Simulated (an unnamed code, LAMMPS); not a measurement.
**What do other settings change for glassy 70SiO2-16B2O3-7Na2O-7K2O (mol %) (146 atoms)?**

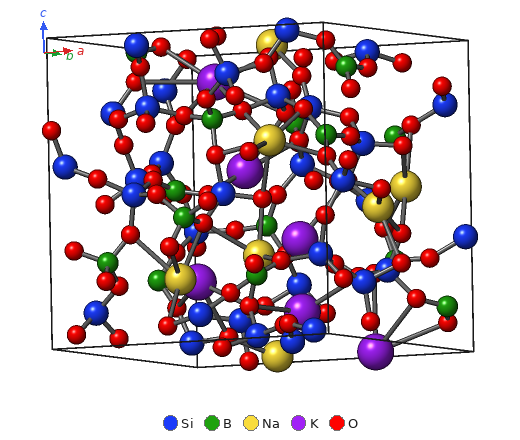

The cell (silicon blue, boron green, sodium yellow, potassium purple, oxygen red). Bonds to atoms that aren't drawn are left out. Some periodic images of atoms are drawn too.

Density of this cell: 2.33 g/cm³. The cell holds 146 atoms: 31 Si, 14 B, 6 Na, 6 K and 89 O. Cell: a = 12.609 Å, b = 12.609 Å, c = 12.609 Å, α = 90.0°, β = 90.0°, γ = 90.0°. 146 atoms (31 Si, 14 B, 6 Na, 6 K, 89 O) placed at random at 2.25 g/cm³, melted at 3000 K for 20 ps at fixed volume with the Buckingham and Coulomb pair potential of Guillot and Sator (Geochim. Cosmochim. Acta 71, 1249 (2007)) with the boron terms of Wang et al. (J. Non-Cryst. Solids 498, 294 (2018)). Quenched from 3000 K to 300 K at 20 K/ps and fixed volume, held 10 ps at zero pressure.

Geometry: as built.

Reference run: Kohn-Sham DFT, PBE, PAW (set soft_2), plane waves (unnamed code), cutoff 420 eV, Γ point, fixed occupations.

* r.m.s. force component: 1.179 eV/Å
* pressure: -1.201 GPa
* gap (highest filled to lowest empty level): 0.8399 eV
* SCF cycles: 11
* time: 37 s on 8 threads of Arm Neoverse V1, shared host

Variants, in no order:
A. functional r2SCAN (500 eV)
B. k-mesh 2×2×2
C. own harder PAW set (930 eV)
D. cutoff 200 eV
E. functional revPBE

Q: Order the variants from the smallest to the largest r.m.s. change of the forces.

B, C, E, A, D.

```
                       variant  Δ force, r.m.s. (meV/Å)  share of r.m.s. force (%)
               B. k-mesh 2×2×2                      1.9                      0.161
C. own harder PAW set (930 eV)                     4.94                      0.419
          E. functional revPBE                     51.5                       4.37
 A. functional r2SCAN (500 eV)                      141                       11.9
              D. cutoff 200 eV                      282                       24.0
```

[Logs are printed without paths, hosts, clocks, repeated set-up lines and the standing remarks that a program may print on its own settings, such as how far it seeks lower states.]

[Hosts, paths, dates, database ids (printed as entryN), source tags and the programs' standing remarks are cut or masked in the printed files.]
